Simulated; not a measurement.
# InSe (GaSe-type monolayer): the gap up the ladder of methods

Wanted: a ladder of band gaps for InSe (GaSe-type monolayer), cheapest first.

Calculated with an electronic-structure code; density functionals, hybrids and G0W0, plane waves, PAW.

**Experimental background.**

- Gap 2.84 ± 0.05 eV: optical, A exciton (c-v at Gamma) from PL; photoluminescence; 300 K; monolayer (exfoliated monolayer) (“Indirect to direct gap crossover in two-dimensional InSe revealed by ARPES”, 2019, arxiv:1901.06943).

This is a report of a sequence of runs, with most program output left out.

In doubt: masses and optical values from hybrid runs of this build are listed as unsure (step 8), which bears on the screening that GW takes from such a start.

### 1. The starting structure

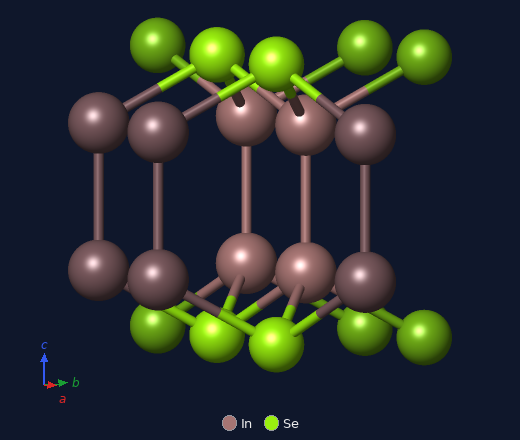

Start, viewed from the side, with the c axis up; indium brown, selenium green. 2×1×1 cells are drawn. Some periodic images of atoms are drawn too.

The cell holds 4 atoms: 2 In and 2 Se. Cell: a = 4.085 Å, b = 4.085 Å, c = 33.900 Å, α = 90.0°, β = 90.0°, γ = 120.0°. Vacuum lies along c.

The structure was relaxed with PBE. The runs that relaxed it are not among those shown. The Coulomb interaction is cut off across the vacuum.

### 2. PBE on the 6×6×1 mesh

Levels along a band path, at the cheap level, show where the edges lie and whether the meshes to come will hold them.

This step: DFT, PBE, plane waves, PAW; PAW set soft_1.

Contents of input.yaml:

```yaml
crystal:
  lattice:
    - [4.0850824946, 0.0, 0.0]
    - [-2.0425412473, 3.5377852169, 0.0]
    - [0.0, 0.0, 33.9]
  atoms:
    - { symbol: In, position: [0.3333333333, 0.6666666667, 0.5416640231] }
    - { symbol: In, position: [0.3333333333, 0.6666666667, 0.4583359769] }
    - { symbol: Se, position: [0.6666666667, 0.3333333333, 0.5792476099] }
    - { symbol: Se, position: [0.6666666667, 0.3333333333, 0.4207523901] }
  periodic: [true, true, false]
kpoints:
  mp_grid: { grid: [6, 6, 1] }
  band_path:
    path:
      - [0, 0, 0]
      - [0.5, 0, 0]
      - [0.3333333333333, 0.3333333333333, 0]
      - [0, 0, 0]
    npoints: 10
hamiltonian:
  xc: pbe
  pseudopotentials: { kind: paw, paw: { folder: soft_1 } }
scf:
  occupations: { method: fermi_dirac, width: 0.02 }
  n_extra_bands: 5
output:
  eigenvalues: true
  forces: true
  stress: true
  write_density: true
  write_potential: true
  elf: true
  volumetric_format: npy
```

Command:

```bash
> dft run input.yaml --threads 2 --pin off --max-ram 73728MiB --backend cuda --events-out ev --progress --plain --runs-dir out --devices 1 --max-vram 13GiB
```

The job ended after 14 s (1 × NVIDIA H100 80GB HBM3 (shared by 6 runs) with 2 threads of AMD EPYC 7R13 (Zen 3), shared host; peak memory 1.2 GiB; 4.5 s of CPU time).

This step gave:

```yaml
filled_bands: 29
gap: 1.397 eV
valence_top_at: k = (0.150, 0.000, 0.000)
conduction_bottom_at: Γ
least_direct_gap: 1.466 eV
cell_height: 33.9 Å
thickness_between_outer_atoms: 5.373 Å
ionisation_potential_top_face: 5.933 eV
electron_affinity_top_face: 4.536 eV
```

The gap is indirect, with the least direct gap 0.07 eV higher.

### 3. PBE+SOC on the 6×6×1 mesh

The many-body steps leave out spin-orbit coupling, so its effect is taken from a two-component run, with twice the bands.

This step: DFT, PBE with spin-orbit coupling, plane waves, PAW; PAW set soft_1.

input.yaml, the sections that differ from step 2:

```yaml
hamiltonian:
  xc: pbe
  pseudopotentials: { kind: paw_fr, paw: { folder: soft_1 } }
scf:
  occupations: { method: fixed }
  n_extra_bands: 10
magnetization:
  noncollinear: true
  spin_orbit: true
output:
  eigenvalues: true
  forces: true
  stress: true
# crystal, kpoints: as in step 2
```

Elapsed: 11 s, on 1 × NVIDIA H100 80GB HBM3 (shared by 6 runs) with 2 threads; peak memory 1.8 GiB.

This step gave:

```yaml
filled_bands: 58
gap: 1.376 eV
valence_top_at: k = (0.067, 0.067, 0.000)
conduction_bottom_at: Γ
least_direct_gap: 1.421 eV
cell_height: 33.9 Å
thickness_between_outer_atoms: 5.373 Å
ionisation_potential_top_face: 5.904 eV
electron_affinity_top_face: 4.528 eV
```

The gap stands −0.02 eV against PBE.

### 4. r2SCAN on the 6×6×1 mesh

r2SCAN sits between gradient functionals and hybrids in what it does to gaps, at little more than semilocal cost.

This step: DFT, r2SCAN, plane waves, PAW; PAW set soft_1.

Edit input.yaml of step 3 so:

```diff
@@ -15,16 +15,13 @@
     path:
-      - [0, 0, 0]
-      - [0.5, 0, 0]
-      - [0.3333333333333, 0.3333333333333, 0]
-      - [0, 0, 0]
-    npoints: 10
+      - [0.0, 0.0, 0.0]
+      - [0.5, 0.0, 0.0]
+      - [0.3333333333, 0.3333333333, 0.0]
+      - [0.15, 0.0, 0.0]
+    npoints: 1
 hamiltonian:
-  xc: pbe
-  pseudopotentials: { kind: paw_fr, paw: { folder: soft_1 } }
+  xc: r2scan
+  pseudopotentials: { kind: paw, paw: { folder: soft_1 } }
 scf:
   occupations: { method: fixed }
-  n_extra_bands: 10
-magnetization:
-  noncollinear: true
-  spin_orbit: true
+  n_extra_bands: 5
 output:
@@ -33 +30,5 @@
   stress: true
+  write_density: true
+  write_potential: true
+  elf: true
+  volumetric_format: npy
```

The job ended after 9.8 s (1 × NVIDIA H100 80GB HBM3 (shared by 6 runs) with 2 threads; peak memory 1.6 GiB).

This step gave:

| Property | Result |
| --- | --- |
| gap | 1.801 eV |
| valence top at | k = (0.150, 0.000, 0.000) |
| conduction bottom at | Γ |
| least direct gap | 1.854 eV |
| ionisation potential (top face) | 6.232 eV |
| electron affinity (top face) | 4.431 eV |

The gap stands +0.40 eV against PBE.

### 5. HSE06 on the 6×6×1 mesh

The screened hybrid is the usual rung above semilocal functionals: a quarter of exact exchange, cut off beyond a few ångström.

This step: DFT, HSE06, plane waves, PAW; PAW set soft_1.

Edit input.yaml of step 4 so:

```diff
@@ -21,3 +21,3 @@
 hamiltonian:
-  xc: r2scan
+  xc: hse06
   pseudopotentials: { kind: paw, paw: { folder: soft_1 } }
@@ -26,9 +26,4 @@
   n_extra_bands: 5
+  convergence: { dr2_threshold: 1.0e-10 }
 output:
   eigenvalues: true
-  forces: true
-  stress: true
-  write_density: true
-  write_potential: true
-  elf: true
-  volumetric_format: npy
```

Elapsed: 26 s, on 1 × NVIDIA H100 80GB HBM3 (shared by 6 runs) with 2 threads; peak memory 1.7 GiB.

Numbers from this step:

```
gap                             : 2.145 eV
valence top at                  : k = (0.150, 0.000, 0.000)
conduction bottom at            : Γ
least direct gap                : 2.198 eV
ionisation potential (top face) : 6.473 eV
electron affinity (top face)    : 4.328 eV
```

The gap stands +0.75 eV against PBE.

### 6. PBE0 on the 6×6×1 mesh

PBE0 keeps its quarter of exact exchange at all distances, which suits crystals with ε∞ near 4 best.

This step: DFT, PBE0, plane waves, PAW; PAW set soft_1.

Edit input.yaml of step 5 so:

```diff
@@ -21,3 +21,3 @@
 hamiltonian:
-  xc: hse06
+  xc: pbe0
   pseudopotentials: { kind: paw, paw: { folder: soft_1 } }
@@ -26,4 +26,7 @@
   n_extra_bands: 5
-  convergence: { dr2_threshold: 1.0e-10 }
 output:
   eigenvalues: true
+  write_density: true
+  write_potential: true
+  elf: true
+  volumetric_format: npy
```

It took 30 s on 1 × NVIDIA H100 80GB HBM3 (shared by 6 runs) with 2 threads; peak memory 1.8 GiB; 33 s of CPU time.

Numbers from this step:

```yaml
gap: 2.791 eV
valence_top_at: k = (0.150, 0.000, 0.000)
conduction_bottom_at: Γ
least_direct_gap: 2.846 eV
ionisation_potential_top_face: 6.824 eV
electron_affinity_top_face: 4.033 eV
```

The gap stands +1.39 eV against PBE.

### 7. G0W0@PBE, 6×6×1 mesh, 1283 empty bands, screening to 110 eV, PAW set soft_1 files

Now the one-shot GW correction: screening in the RPA, then the self-energy of the levels asked for. This step takes PAW set soft_1 files.

This step: G0W0 on PBE, plane waves, PAW; PAW set soft_1.

Contents of input.yaml:

```yaml
crystal:
  lattice:
    - [4.0850824946, 0.0, 0.0]
    - [-2.0425412473, 3.5377852169, 0.0]
    - [0.0, 0.0, 33.9]
  atoms:
    - { symbol: In, position: [0.3333333333, 0.6666666667, 0.5416640231] }
    - { symbol: In, position: [0.3333333333, 0.6666666667, 0.4583359769] }
    - { symbol: Se, position: [0.6666666667, 0.3333333333, 0.5792476099] }
    - { symbol: Se, position: [0.6666666667, 0.3333333333, 0.4207523901] }
  periodic: [true, true, false]
kpoints:
  mp_grid: { grid: [6, 6, 1] }
hamiltonian:
  xc: pbe
  pseudopotentials: { kind: paw, paw: { folder: soft_1 } }
scf:
  occupations: { method: fixed }
  convergence: { dr2_threshold: 1.0e-10 }
gw:
  n_empty_bands: 1283
  ecut_chi: 110.0
  qp_bands: [v2, c2]
  qp_kpoints: band_edges
  screening: { model: contour_deformation }
```

Elapsed: 1.8 min, on 1 × NVIDIA H100 80GB HBM3 (shared by 6 runs) with 2 threads; peak memory 4.8 GiB; 2.1 min of CPU time.

Numbers from this step:

```yaml
bands_summed: 1312
plane_waves_in_the_screening_matrix: 1317
g0w0_gap_on_the_mesh: 2.575 eV
k_of_the_valence_top: 0, 0.1667, 0
k_of_the_conduction_bottom: 0, 0, 0
starting_gap_on_the_mesh: 1.400 eV
least_direct_g0w0_gap_on_the_computed_points: 2.630 eV
```

The gap on the mesh goes from 1.40 eV to 2.57 eV, a correction of +1.17 eV. Between the two edge states, bare exchange in place of the xc potential would open the gap by 5.16 eV, and correlation takes back 3.98 eV.

### 8. G0W0@HSE06, 6×6×1 mesh, 596 empty bands, screening to 66 eV, PAW set soft_1 files

The same correction from a different start measures what one shot leaves open. Bands and cutoff are not those of the step before, so part of the change comes from them.

This step: G0W0 on HSE06, plane waves, PAW; PAW set soft_1.

Edit input.yaml of step 7 so:

```diff
@@ -14,3 +14,3 @@
 hamiltonian:
-  xc: pbe
+  xc: hse06
   pseudopotentials: { kind: paw, paw: { folder: soft_1 } }
@@ -18,6 +18,5 @@
   occupations: { method: fixed }
-  convergence: { dr2_threshold: 1.0e-10 }
 gw:
-  n_empty_bands: 1283
-  ecut_chi: 110.0
+  n_empty_bands: 596
+  ecut_chi: 66.0
   qp_bands: [v2, c2]
```

Wall time 1.9 min (1 × NVIDIA H100 80GB HBM3 (shared by 6 runs) with 2 threads); peak memory 3 GiB; 2 min of CPU time.

This step gave:

- bands summed: 625
- plane waves in the screening matrix: 615
- G0W0 gap on the mesh: 3.055 eV
- k of the valence top: 0, 0.1667, 0
- k of the conduction bottom: 0, 0, 0
- starting gap on the mesh: 2.151 eV
- least direct G0W0 gap on the computed points: 3.110 eV

Against the run with 6×6×1 mesh, 1283 empty bands, screening to 110 eV, PAW set soft_1 files on PBE, the gap moves by +0.48 eV, while the start moved by +0.75 eV.

### 9. Gap and cost by level

Times are wall times on 1 × NVIDIA H100 80GB HBM3 (shared by 6 runs) with 2 threads of AMD EPYC 7R13 (Zen 3), shared host, good to a factor of about two. G0W0 rows are gaps on the mesh, lowered by the amount that the mesh misses the start's edges, a rough step that assumes the same correction there, and left as they are where G0W0 moved an edge. Each GW time includes its own self-consistent start, and the row with a band path holds that path's cost.

```
     level   mesh  empty bands, cutoff  gap (eV)  least direct gap (eV)     time
       PBE  6×6×1                    -      1.40                   1.47     14 s
   PBE+SOC  6×6×1                    -      1.38                   1.42     11 s
    r2SCAN  6×6×1                    -      1.80                   1.85    9.8 s
     HSE06  6×6×1                    -      2.15                   2.20     26 s
      PBE0  6×6×1                    -      2.79                   2.85     30 s
  G0W0@PBE  6×6×1         1283, 110 eV      2.57                      -  1.8 min
G0W0@HSE06  6×6×1           596, 66 eV      3.05                      -  1.9 min
```

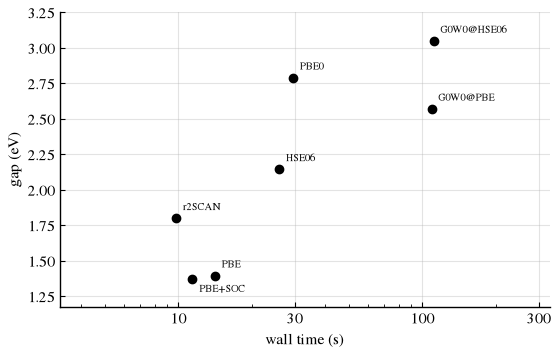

Gap against wall time for each level.

### 10. Outcome

```json
{"PBE": "1.40 eV", "PBE+SOC": "1.38 eV", "r2SCAN": "1.80 eV", "HSE06": "2.15 eV", "PBE0": "2.79 eV", "G0W0@PBE": "2.57 eV (1312 bands)", "G0W0@HSE06": "3.05 eV (625 bands)", "how G0W0 is read": "gap on the mesh, lowered by the amount that the mesh misses the start's edges, a rough step that assumes the same correction there", "known limits": "not at the basis limit; coarse mesh for a sheet; no spin-orbit coupling"}
```

What this shows: The lowest rung within 0.25 eV of G0W0@PBE is PBE0 (2.79 eV), though that yardstick moves with the start of G0W0. Of the functionals, PBE0 lies nearest G0W0@PBE (+0.22 eV), at 0.27 times its time. The G0W0 values span 0.48 eV over their starting points, which themselves span 0.75 eV; the highest and lowest are at different counts of bands, so the spread is not like for like. PBE0 lies 0.65 eV above HSE06, from the long-range exchange that HSE06 screens away. Spin-orbit coupling changes the PBE gap by −0.02 eV; only rows marked SOC hold it. The G0W0 rows differ in bands and cutoff, so their differences hold a basis part of either sign. Against experiment, by G0W0@PBE: the direct gap of 2.63 eV lies −0.21 eV from the measured 2.84 ± 0.05 eV (exciton, 300 K, 2019). An exciton line or allowed optical edge lies below the quasiparticle gap by the binding energy; a forbidden edge can push the onset above it. The computed sheet is free-standing; a substrate or cover screens it further and lowers both gap and binding, while the exciton line moves little. The calculation has static nuclei and no excitons; a measured gap holds zero-point and thermal motion, which mostly lowers it. Bands and cutoff are finite, so the gap is not at the basis limit. The miss can reach some tenths of an eV and take either sign; the mesh is an error of its own. The mesh in the plane is coarse for a sheet; gap and any exciton binding can still move on denser ones.

[Paths, hosts, dates, memory and timing lines, banners, echoed tables and standing remarks are left out of the program output.]

[Logs are printed without paths, hosts, clocks, repeated set-up lines and the standing remarks that a program may print on its own settings, such as how far it seeks lower states.]

[Runs of the session that timed out or met a known fault of the program may be left out.]

[Cells called generated may have been cut or substituted from an entry of the Crystallography Open Database or the Materials Project.]

[Hosts, paths, dates, database ids (printed as entryN), source tags and the programs' standing remarks are cut or masked in the printed files.]
